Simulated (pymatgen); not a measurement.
# KAlH₄ seen with X-rays and with neutrons

KAlH₄ in the tetragonal space group I4₁/a, with a = 5.442 Å and c = 12.661 Å. The two patterns below are simulations from the same structure, for Cu Kα₁ radiation (1.5406 Å) and neutrons of 1.5402 Å (without magnetic scattering). The axis d doesn’t depend on the wavelength, so lines of the same planes stand at the same place.

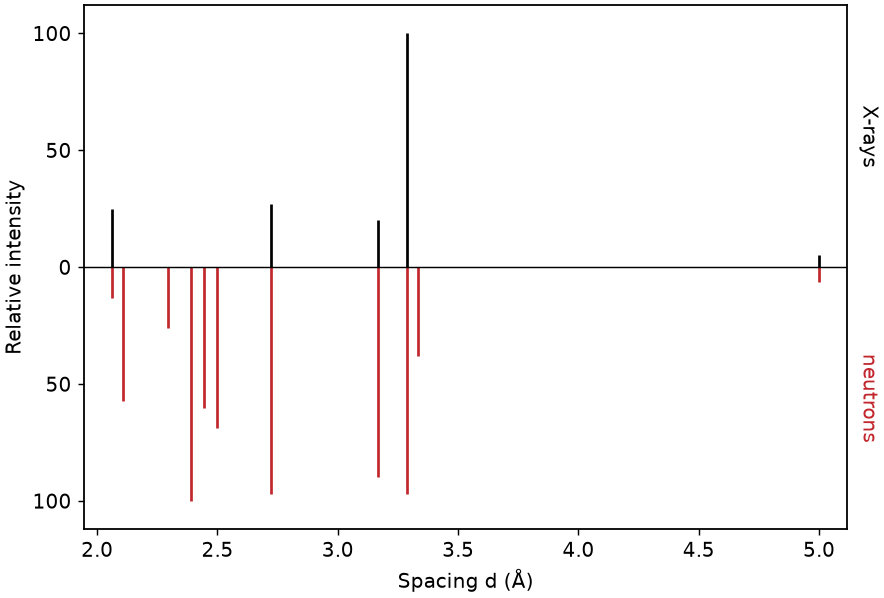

In the range that both cover, (112) (d = 3.288 Å) is the strongest line with X-rays and (121) (d = 2.390 Å) with neutrons. (200) goes from 27 % with X-rays to 97 % with neutrons. X-rays scatter from electrons, so K with 19 of them outweighs H with 1, and the atoms' scattering falls off towards small d. Neutrons scatter from nuclei, without such a fall-off, and with scattering lengths that have nothing to do with the number of electrons: 3.7 fm for K, 3.4 fm for Al and −3.7 fm for H. The negative sign of H means a phase opposite to that of the other nuclei. Both patterns are scaled to their strongest line in the range shown; lines under about 2 % are missing.

Wall times of the underlying runs (pymatgen, KAlH4), all on 1 thread of Intel Xeon 6975P-C (Granite Rapids), shared host:

| run | wall time |
| --- | --- |
| X-ray powder pattern | 2.4 s |
| neutron powder pattern | 2.5 s |
